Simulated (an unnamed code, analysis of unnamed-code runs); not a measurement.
**Where V_C puts its levels in the gap of SiC (F-43m)**

Aim: at which Fermi levels does V_C in SiC (F-43m) change its charge? The model is a cell of 54 host atoms with 1 C taken out.

Calculated with the unnamed code; place-levels on PBE runs: charge-transition levels and formation energies with image-charge correction and potential alignment at the atomic sites; PAW set soft_1.

The experiments to compare with:

For SiC, cubic 3C zincblende (literature value), “Insight into the structural, elastic and electronic properties of a new orthorhombic 6O-SiC polytype” (2020, pmc:7200658) quotes earlier work: band gap (indirect gap) 2.4 eV [literature value; measurement temperature and method not stated].

**1. Starting point**

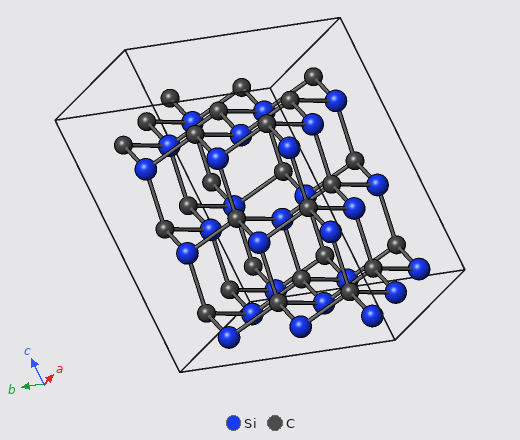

Start, viewed from a free direction; silicon blue, carbon dark grey.

The cell holds 53 atoms: 27 Si and 26 C. Cell: a = 9.290 Å, b = 9.290 Å, c = 9.290 Å, α = 60.0°, β = 60.0°, γ = 60.0°. It derives from SiC (space group F-43m). Nearest the centre at fractional (0.417, 0.417, 0.417): Si32 at 1.90 Å, Si28 at 1.90 Å, Si27 at 1.90 Å, Si44 at 1.90 Å, C24 at 3.10 Å, C16 at 3.10 Å, C10 at 3.10 Å, C12 at 3.10 Å.

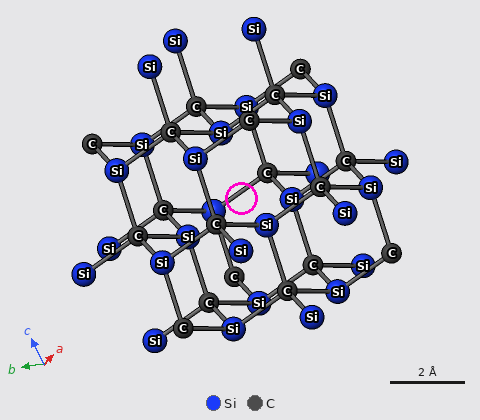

The atoms within 5 Å of the centre. A ring marks the centre wherever it is empty.

Known beforehand: the electronic dielectric constant, 7.06, and the static one, 10.43, computed on the host (DFPT, PBEsol, on the r2SCAN cell), and a cell off the functional's own equilibrium shifts the ionic part.

The cell's shortest repeat is 9.3 Å.

**2. The runs of each charge state**

Levels follow from differences of total energies between charge states, each relaxed by itself.

Each atom starts 0.05 Å or so off its site in a random direction: a symmetric start keeps its symmetry, and would miss off-centre moves and Jahn–Teller distortions. Forces are taken at the zone centre alone. The cell holds 1 electron fewer than the neutral one, with a uniform background that keeps it neutral on the whole. The electron count is odd, so at least one spin is unpaired; this run locks the moment at 1 μB.

The sampling was tested on the host first: at the k-points planned (1x1x1 Gamma-centred) its energy lies 0.250 eV an atom from the dense-mesh value, so the final energies take a denser sampling.

One of the inputs; charge, spin and start change from state to state.

Input file qp1_M1.relax_smeared/input.yaml:

```yaml
crystal:
  lattice:
    - [0.0, 6.56908479, 6.56908479]
    - [6.56908479, 0.0, 6.56908479]
    - [6.56908479, 6.56908479, 0.0]
  atoms:
    - { symbol: Si, position: [0.0, 0.0, 0.0] }
    - { symbol: C, position: [0.08333333, 0.08333333, 0.08333333] }
[... 7 atom lines left out ...]
    - { symbol: C, position: [0.08333333, 0.41666667, 0.41666667] }
[... 1 atom line left out ...]
    - { symbol: C, position: [0.08333333, 0.41666667, 0.75] }
[... 2 atom lines left out ...]
    - { symbol: Si, position: [0.0, 0.66666667, 0.33333333] }
    - { symbol: C, position: [0.08333333, 0.75, 0.41666667] }
[... 5 atom lines left out ...]
    - { symbol: C, position: [0.41666667, 0.08333333, 0.41666667] }
[... 1 atom line left out ...]
    - { symbol: C, position: [0.41666667, 0.08333333, 0.75] }
[... 1 atom line left out ...]
    - { symbol: C, position: [0.41666667, 0.41666667, 0.08333333] }
    - { symbol: Si, position: [0.33333333, 0.33333333, 0.33333333] }
    - { symbol: Si, position: [0.33333333, 0.33333333, 0.66666667] }
    - { symbol: C, position: [0.41666667, 0.41666667, 0.75] }
[... 1 atom line left out ...]
    - { symbol: C, position: [0.41666667, 0.75, 0.08333333] }
    - { symbol: Si, position: [0.33333333, 0.66666667, 0.33333333] }
    - { symbol: C, position: [0.41666667, 0.75, 0.41666667] }
[... 4 atom lines left out ...]
    - { symbol: Si, position: [0.66666667, 0.0, 0.33333333] }
    - { symbol: C, position: [0.75, 0.08333333, 0.41666667] }
    - { symbol: Si, position: [0.66666667, 0.0, 0.66666667] }
[... 1 atom line left out ...]
    - { symbol: Si, position: [0.66666667, 0.33333333, 0.0] }
    - { symbol: C, position: [0.75, 0.41666667, 0.08333333] }
    - { symbol: Si, position: [0.66666667, 0.33333333, 0.33333333] }
    - { symbol: C, position: [0.75, 0.41666667, 0.41666667] }
[... 7 atom lines left out ...]
    - { symbol: C, position: [0.75, 0.75, 0.75] }
  host:
    repeats: [3, 3, 3]
    atoms:
      - { symbol: Si, position: [0.0, 0.0, 0.0] }
      - { symbol: C, position: [0.25, 0.25, 0.25] }
total_charge: 1
basis:
  ecutwfc: 420
  xc_grid: 2
hamiltonian:
  xc: pbe
  pseudopotentials: { kind: paw, paw: { folder: soft_1 } }
kpoints:
  mp_grid: { grid: [1, 1, 1] }
magnetization:
  spin_polarized: true
  initial_magnetization: 1
  spin_locking: { lock_magnetization: hard }
scf:
  occupations: { method: fermi_dirac, width: 0.01 }
  max_iter: 100
output:
  forces: true
  charged_corrections:
    epsilon: 7.06
    static_epsilon: 10.43
    defect_position: [0.416667, 0.416667, 0.416667]
relax:
  f_tol: 0.01
  max_steps: 80
  random_displacement: { amplitude: 0.05, seed: 212 }
checkpoint:
  write: "../qp1_M1.relax_smeared.run"
  compress: false
  write_wavefunctions: true
  write_every: 100000
```

Started as:

```sh
$ dft run input.yaml --threads 4 --pin off --max-ram 7536MiB --backend cpu --events-out ev --progress --plain --runs-dir out
```

Defect states can disperse in a cell of this size, so the energy is taken again at a 2×2×2 shifted mesh, on the relaxed structure.

The run of this state that the levels use, under PBE:

Input file qp1_M1.point/input.yaml:

```yaml
crystal:
  checkpoint: "../qp1_M1.relax_smeared.run"
  host: checkpoint
total_charge: 1
basis:
  ecutwfc: 420
  xc_grid: 2
hamiltonian:
  xc: pbe
  pseudopotentials: { kind: paw, paw: { folder: soft_1 } }
kpoints:
  mp_grid: { grid: [2, 2, 2], shift: [0.5, 0.5, 0.5] }
magnetization:
  spin_polarized: true
  initial_magnetization: 1
  spin_locking: { lock_magnetization: hard }
scf:
  occupations: { method: fermi_dirac, width: 0.01 }
  max_iter: 100
output:
  forces: true
  eigenvalues: true
  charged_corrections:
    epsilon: 7.06
    static_epsilon: 10.43
    defect_position: [0.416667, 0.416667, 0.416667]
  eigenstates: { localisation: true }
  populations: true
  efg: {}
checkpoint:
  read: "../qp1_M1.relax_smeared.run"
  write: "../qp1_M1.point.run"
  compress: false
  write_wavefunctions: false
  write_every: 100000
```

Relaxations under PBE at the zone centre alone; times on 4 threads of Arm Neoverse V2, shared host:

| charge | moment (μB) | occupations | outcome | steps | largest displacement against the far atoms (Å) | time |
| --- | --- | --- | --- | --- | --- | --- |
| 0 | 0 | fermi-dirac | converged | 13 | 0.28 | 21 s |
| 0 | 2 | fermi-dirac | converged | 18 | 0.14 | 68 s |
| +1 | 1 | fermi-dirac | converged | 9 | 0.10 | 41 s |
| +2 | 0 | fermi-dirac | converged | 6 | 0.14 | 9.9 s |
| +2 | 2 | fermi-dirac | converged | 9 | 0.10 | 42 s |

Single points under PBE at a 2×2×2 shifted mesh; times on 4 threads of Arm Neoverse V2, shared host:

| charge | moment (μB) | occupations | outcome | time |
| --- | --- | --- | --- | --- |
| 0 | 0 | fermi-dirac | converged | 24 s |
| 0 | 2 | fermi-dirac | converged | 64 s |
| +1 | 1 | fermi-dirac | converged | 54 s |
| +2 | 0 | fermi-dirac | converged | 10 s |
| +2 | 2 | fermi-dirac | converged | 65 s |

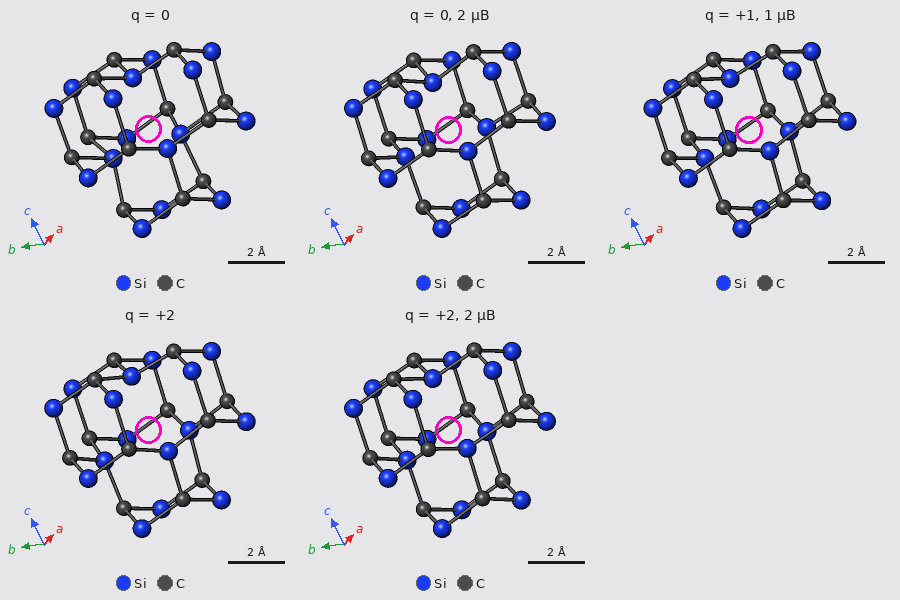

The structures near the centre after relaxation with PBE, by charge. A ring marks the centre wherever it is empty.

Distances (Å) from the ideal centre to the nearest atoms after relaxation with PBE:

| charge | moment (μB) | 1. | 2. | 3. | 4. | 5. | 6. |
| --- | --- | --- | --- | --- | --- | --- | --- |
| 0 | 0 | Si 1.82 | Si 1.82 | Si 1.96 | Si 1.96 | C 3.00 | C 3.01 |
| 0 | 2 | Si 1.80 | Si 1.91 | Si 1.91 | Si 1.99 | C 3.04 | C 3.04 |
| +1 | 1 | Si 1.96 | Si 1.97 | Si 1.97 | Si 1.98 | C 3.05 | C 3.05 |
| +2 | 0 | Si 2.04 | Si 2.04 | Si 2.04 | Si 2.05 | C 3.09 | C 3.09 |
| +2 | 2 | Si 1.95 | Si 1.95 | Si 1.96 | Si 1.97 | C 3.05 | C 3.05 |

**3. Placing the levels, PBE**

A charged cell interacts with its images and the background, and its potential has another zero than the host's. place-levels removes the first by a point-charge model, screened by the static dielectric constant since the ions have relaxed around the charge, and the second by comparing potentials at atoms far from the defect.

The host is a run of the defect-free crystal in the same cutoffs, grids and k-points, so that basis and sampling errors cancel in part in the differences. Its band edges come from a run of the primitive cell that searches the zone for them. Chemical potentials are energies per atom of C (diamond), run with the same functional and cutoff. Carbon is taken as diamond, which semilocal functionals can put about 0.1 eV an atom over graphite.

Input file levels.point.yaml:

```yaml
host:
  run: host.point.run
  levels_from: { run: edges.point.run }
states: [q0.point.run, q0_M2.point.run, qp1_M1.point.run, qp2.point.run, qp2_M2.point.run]
geometry_from:
  q0.point.run: q0.relax_smeared.run
  q0_M2.point.run: q0_M2.relax_smeared.run
  qp1_M1.point.run: qp1_M1.relax_smeared.run
  qp2.point.run: qp2.relax_smeared.run
  qp2_M2.point.run: qp2_M2.relax_smeared.run
chemical_potentials:
  C:
    energy: -250.80737
    dataset: "<sha256 of the dataset>"
epsilon: 7.06
static_epsilon: 10.43
vertical:
  - { from: qp1_M1.point.run, to: qp1_M1.point_neutral.run }
  - { from: qp2.point.run, to: qp2.point_neutral.run }
  - { from: qp2_M2.point.run, to: qp2_M2.point_neutral.run }
```

Started as:

```sh
$ dft place-levels levels.point.yaml -- --threads 4 --pin off --max-ram 7536MiB
```

Numbers of over 12 decimals in the logs are rounded to 6 here.

The log of the run:

```text
[... repeated set-up lines and file paths are left out, and long positions are rounded to six places ...]
(+2/+1) 1.042 eV above the valence edge, 0.331 eV under the conduction edge
(+1/0) 1.562 eV above the valence edge, in the conduction band
formation energy of charge +2: +2.066 eV with the Fermi level at the valence edge
formation energy of charge +1: +3.109 eV with the Fermi level at the valence edge
formation energy of charge 0: +4.671 eV with the Fermi level at the valence edge
vertical +1 to 0: no energy, since no alignment is typed
  the change from vertical[0].from (qp1_M1.point.run) to vertical[0].to (qp1_M1.point_neutral.run): by its spins about the atoms it stands at 0.373 0.379 0.379, with an rms radius of about 3.1 Å (1.7 1.8 1.8 Å across the planes of the cell's vectors); [...]
vertical +2 to 0: no energy, since no alignment is typed
  the change from vertical[1].from (qp2.point.run) to vertical[1].to (qp2.point_neutral.run): by its potential at epsilon 7.06 it stands at 0.395 0.394 0.395, with an rms radius of about 3.1 Å (1.8 1.8 1.8 Å across the planes of the cell's vectors); [...]
vertical +2 to 0: no energy, since no alignment is typed
  the change from vertical[2].from (qp2_M2.point.run) to vertical[2].to (qp2_M2.point_neutral.run): by its potential at epsilon 7.06 it stands at 0.408 0.421 0.419, with an rms radius of about 4.5 Å (2.4 2.6 2.7 Å across the planes of the cell's vectors); [...]
  edges by pbe of host.levels_from (edges.point.run), its mesh sampled to repeats of 34.06 Å (the valence edge +0.095 eV and the conduction edge -0.467 eV from those of the host's own run), gap 1.373 eV; the host is sampled to repeats of 18.58 Å
  the defect's cells are sampled to repeats of 18.58 Å, like sampling
  charge +2: -23719.1208 eV with its correction of +0.399 eV, at epsilon 10.43, aligned at sites: -0.2823 eV, mean over 19 atomic sites at or beyond 4.65 Å from the defect at [0.4167, 0.4167, 0.4167], with +0.000000 for the charge's moments and without [...]
  charge +1: -23708.7811 eV with its correction of +0.016 eV, at epsilon 10.43, aligned at sites: -0.2248 eV, mean over 19 atomic sites at or beyond 4.65 Å from the defect at [0.4167, 0.4167, 0.4167], with +0.000000 for the charge's moments and without [...]
  states[2] (qp1_M1.point.run): levels filled in part (TS 0.003 eV): its energy is of no whole electron's
  charge 0: +0.000 eV for its dipole among its images, +0.000 omitted
  charge +2: states[4] (qp2_M2.point.run) stands 1.761 eV higher, with a moment of 2.00 μB against 0.00
  states[4] (qp2_M2.point.run): levels filled in part (TS 0.002 eV): its energy is of no whole electron's
  charge 0: states[1] (q0_M2.point.run) stands 0.093 eV higher, with a moment of 2.00 μB against 0.00
  of states[3] (qp2.point.run): it parts from the run at its places by a charge that spreads by about 1.8 Å along one vector (1.3 Å or more is wide), by its potential at epsilon 7.06, taken for that of held ions (one typed too small widens it), where the cell [...]
  of states[2] (qp1_M1.point.run): how wide its charge is, is not read beside other atoms or cores, and a band state would take no correction. [...]
  of states[4] (qp2_M2.point.run): how wide its charge is, is not read beside other atoms or cores, and a band state would take no correction. [...]
  of states[1] (q0_M2.point.run): its moments are held at its close (magnetization.spin_locking), by a field of 0.087 eV a Bohr magneton, and its energy and levels are of the state that this holds: a run that lets them go can end lower
  vertical[0].from (qp1_M1.point.run): levels filled in part (TS 0.003 eV): its energy is of no whole electron's
  of vertical[0].from (qp1_M1.point.run): its moments are held at its close (magnetization.spin_locking), by a field of 0.121 eV a Bohr magneton, and its energy and levels are of the state that this holds: a run that lets them go can end lower; [...]
  of vertical[1].from (qp2.point.run): it parts from the run at its places by a charge that spreads by about 1.8 Å along one vector (1.3 Å or more is wide), by its potential at epsilon 7.06, taken for that of held ions (one typed too small widens it), where [...]
  vertical[1].to (qp2.point_neutral.run): levels filled in part (TS 0.010 eV): its energy is of no whole electron's
  vertical[2].from (qp2_M2.point.run): levels filled in part (TS 0.002 eV): its energy is of no whole electron's
  of vertical[2].from (qp2_M2.point.run): its sublattices stand up to 0.0060 Å off the host's, which by the two runs' forces adds about +0.02 eV to its energy against the host's, and moves the band edges: relax the crystal first, and build the cells on it; [...]
  vertical[2].to (qp2_M2.point_neutral.run): levels filled in part (TS 0.001 eV): its energy is of no whole electron's
```

The job ended after 0.4 s (4 threads of Arm Neoverse V2, shared host).

Levels between the charges placed, in eV above the valence top:

|  | gap (eV) | (+2/+1) | (+1/0) |
| --- | --- | --- | --- |
| PBE | 1.37 | 1.04 | 1.56 |

Corrections by state:

| charge | moment (μB) | image terms and alignment (eV) | band filling (eV) | ε used | over the lowest of its charge, as the program ranks them, band filling apart (eV) |
| --- | --- | --- | --- | --- | --- |
| +2 | 0.0 | 0.399 | - | 10.43 | 0.000 |
| +1 | 1.0 | 0.016 | - | 10.43 | 0.000 |
| 0 | 0.0 | 0.000 | - | - | 0.000 |
| +2 | 2.0 | 0.284 | - | 10.43 | 1.761 |
| 0 | 2.0 | 0.000 | - | - | 0.093 |

The charged structures listed were also run neutral, and place-levels reads from each pair, by the potential or the spins, how wide the charge is by which they differ; that can be the carrier of either run.

| charge | rms radius (Å) | spread where it is widest against the cell (Å) | wide from (Å) | reading |
| --- | --- | --- | --- | --- |
| +2 | 3.1 | 1.77 | 1.31 | wide |
| +1 | 3.1 | 1.84 | 1.31 | wide |

The neutral runs of these pairs need not share the spin of the lowest neutral state, and very wide values only mean spread over the cell.

From the program's caveats on the states, each cut to its opening words:

- charge +2: it parts from the run at its places by a charge that spreads by about 1.8 Å along one vector (1.3 Å or more is wide), by its potential at epsilon 7.06, taken [...]
- charge +2: its alignment with the host at atomic sites is doubtful: the mean over the far sites moves by -0.2418 eV from their farther parts to their nearer, more than [...]
- charge +1 (1 μB), +2 (2 μB): how wide its charge is, is not read beside other atoms or cores, and a band state would take no correction
- charge +1 (1 μB): its alignment with the host at atomic sites is doubtful: the mean over the far sites moves by -0.1304 eV from their farther parts to their nearer, more than [...]
- charge +1 (1 μB): the host's ions (past the first shell or, of a walk that freed a part, those that it held) aren't shown at rest: they stand up to 0.044 Å off their sites, 0.62 [...]
- charge +1 (1 μB): its moments are held at its close (magnetization.spin_locking), by a field of 0.121 eV a Bohr magneton, and its energy and levels are of the state that this [...]
- charge +2 (2 μB): the host's ions (past the first shell or, of a walk that freed a part, those that it held) aren't shown at rest: they stand up to 0.050 Å off their sites, 0.18 [...]
- charge +2 (2 μB): its sublattices stand up to 0.0060 Å off the host's, which by the two runs' forces adds about +0.02 eV to its energy against the host's, and moves the band [...]
- charge +2 (2 μB): its moments are held at its close (magnetization.spin_locking), by a field of 1.040 eV a Bohr magneton, and its energy and levels are of the state that this [...]
- charge 0 (2 μB): its moments are held at its close (magnetization.spin_locking), by a field of 0.087 eV a Bohr magneton, and its energy and levels are of the state that this [...]

The host's formation energy from the elements is -0.272 eV per atom; it sets how far the chemical potentials can move.

Limit set by the element alone; other compounds of these elements are not counted. Chemical potentials from the elements' reference states: C 0.00 eV, Si -0.54 eV. Formation energy by charge state (C-rich; gap 1.37 eV):

| charge | at valence top (eV) | at conduction bottom (eV) | correction included (eV) |
| --- | --- | --- | --- |
| +2 | 2.07 | 4.81 | 0.40 |
| +1 | 3.11 | 4.48 | 0.02 |
| 0 | 4.67 | 4.67 | 0.00 |

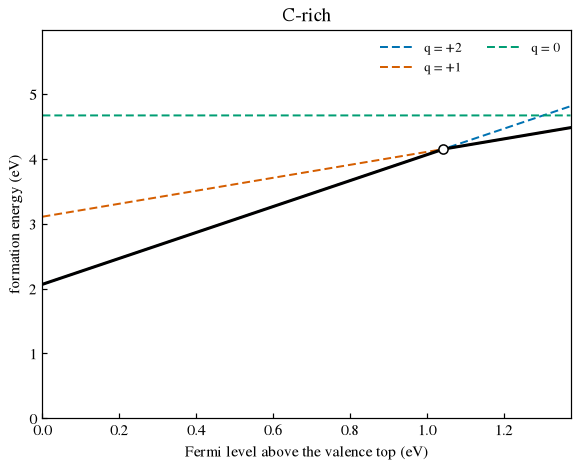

Formation energy against Fermi level; the thick line follows the lowest charge state and circles mark the transition levels.

Limit set by the element alone; other compounds of these elements are not counted. Chemical potentials from the elements' reference states: Si 0.00 eV, C -0.54 eV. Formation energies (Si-rich), with the Fermi level at the valence top and at the conduction bottom (gap 1.37 eV):

| charge | at valence top (eV) | at conduction bottom (eV) | correction included (eV) |
| --- | --- | --- | --- |
| +2 | 1.52 | 4.27 | 0.40 |
| +1 | 2.56 | 3.94 | 0.02 |
| 0 | 4.13 | 4.13 | 0.00 |

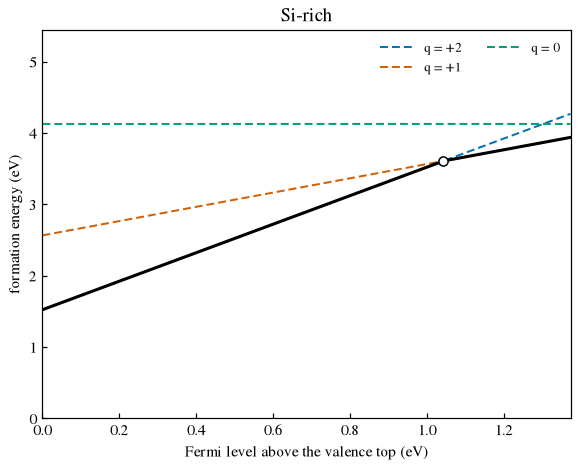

Formation energy against Fermi level; the thick line follows the lowest charge state and circles mark the transition levels.

**4. Results**

| Quantity | Value |
| --- | --- |
| gap of the host | 1.37 eV (PBE) |
| level (plus 2/plus 1) | 1.04 eV above the valence top |
| level (plus 1/0) | 1.56 eV above the valence top, past the conduction bottom |
| lowest of the charges placed, just above the valence top (0.02 eV) | +2 |
| lowest of the charges placed, just below the conduction bottom (0.02 eV) | +1 |
| lowest formation energy at mid-gap of the charges run, C-rich | 3.44 eV |
| lowest formation energy at mid-gap of the charges run, Si-rich | 2.89 eV |
| standing of these levels | doubtful, see below |

In words: Of the charges placed (0, +1 and +2), the lowest changes at 1.04 eV (+2/+1) above the valence top, in a gap of 1.37 eV. A neutral run at a charged structure lies 0.10 eV below the neutral state placed. Unless it holds a band carrier, charge 0 isn't at its lowest here, and with that energy the steps would read (+1/0) 1.47 eV, which can change which charges are lowest. (+2/+1) lies nearer to a band edge than the share of the finite-size correction in it (0.38 eV), and that correction holds for a localised charge alone. Charges above +2 and below 0 were not placed, so these runs say nothing of levels that involve them. States placed: +2 at 0 μB and 2 μB; +1 at 1 μB; 0 at 0 μB and 2 μB. Other spin states or structures, where not listed, weren't placed. The program doubts the alignment of potentials for at least one state, a sign that the cell is small. What this leaves open: PBE makes the gap too small and tends to spread out bound carriers; force components of up to 0.74 eV/Å remain in a run at the final settings.

Computed beside measured:

| quantity | measured | PBE |
| --- | --- | --- |
| band gap (least gap of the host) (eV) | 2.4 | 1.37 (-1.03 eV) |

Measured values from pmc:7200658 (2020).

**Verdict.** The band gap is off by -1.03 eV: a clear miss. Local and semilocal functionals usually give gaps below the measured ones. Zero-point and thermal motion shift the measured gap.

[Logs are printed without paths, hosts, clocks, repeated set-up lines and the standing remarks that a program may print on its own settings, such as how far it seeks lower states.]

[Hosts, paths, dates, database ids (printed as entryN), source tags and the programs' standing remarks are cut or masked in the printed files.]

[Where a table of states has a column of steps, it counts the stored structures, which are thinned; the runs took as many ionic steps or more.]

[A defect's name tells the site on which it was built; relaxed atoms can leave that site.]

[For some hosts the program warned that the k-mesh of the response run may be too coarse for force constants and the static dielectric constant; such warnings are not shown here.]
